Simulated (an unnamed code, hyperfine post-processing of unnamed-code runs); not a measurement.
# NaCrSi2O6: isotropic lines and sites in a paramagnetic 23Na spectrum

Calculated values: DFT, r2SCAN, plane-wave PAW, default files (PAW set soft_2), collinear spin, scalar-relativistic (unnamed code), contact and point-dipole shifts scaled to 320 K with Θ = 0 K (a pure Curie law); spin-only moments, above the ordering temperature.

```
Cr Si Na O
1.0
     4.77500   -4.35600    0.00000
     4.77500    4.35600    0.00000
    -1.58005    0.00000    5.02965
Cr Si Na O
2 4 2 12
Direct
  0.90776 0.09224 0.25000
  0.09224 0.90776 0.75000
  0.38457 0.20114 0.23490
  0.79886 0.61543 0.26510
  0.61543 0.79886 0.76510
  0.20114 0.38457 0.73490
  0.30042 0.69958 0.25000
  0.69958 0.30042 0.75000
  0.19343 0.03384 0.13721
  0.96616 0.80657 0.36279
  0.80657 0.96616 0.86279
  0.03384 0.19343 0.63721
  0.61982 0.10169 0.30579
  0.89831 0.38018 0.19421
  0.38018 0.89831 0.69421
  0.10169 0.61982 0.80579
  0.36424 0.34313 0.00856
  0.65687 0.63576 0.49144
  0.63576 0.65687 0.99144
  0.34313 0.36424 0.50856
```

23Na MAS at 7.05 T (79.4 MHz), 40 kHz, 320 K; contact and dipolar shift alone, no orbital or quadrupolar part; lines under 1.5 % of the strongest are left out. NMR lines, with heights relative to the strongest:

```
position (ppm)  intensity
         -68.8        1.9
         434.7        7.4
         938.1        100
        1441.6         10
```

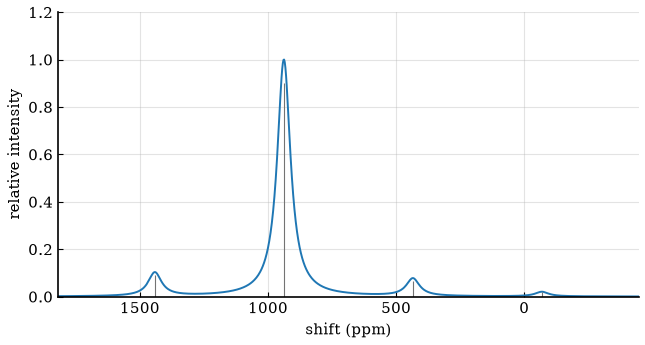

The NMR spectrum, broadened with Lorentzians of width 63 ppm; bars mark the lines.

**Question.** Which lines are isotropic ones rather than spinning sidebands, and which Na atoms give them?

Sidebands are spaced by 503 ppm (the spinning rate over the resonance of 79.4 MHz). An isotropic line need not be the tallest: it is the area-weighted centre of its own family of sidebands, and the one that stays put when the rate is changed. Isotropic shifts: 938 ppm for atom 7 and the 1 atom equivalent to it (3 Cr through links of 94 to 101° (6)), reduced anisotropy -552 ppm.

The run (unnamed code, SCF and fields at the nuclei, r2SCAN, spin-polarised, NaCrSi2O6, 20 atoms, k-mesh 4×4×4, cutoff 500 eV) took 48 s on 4 threads of Intel Xeon Platinum 8175M at 2.50GHz (Skylake/Cascade Lake), shared host.

[Logs are printed without paths, hosts, clocks, repeated set-up lines and the standing remarks that a program may print on its own settings, such as how far it seeks lower states.]

[Hosts, paths, dates, database ids (printed as entryN), source tags and the programs' standing remarks are cut or masked in the printed files.]
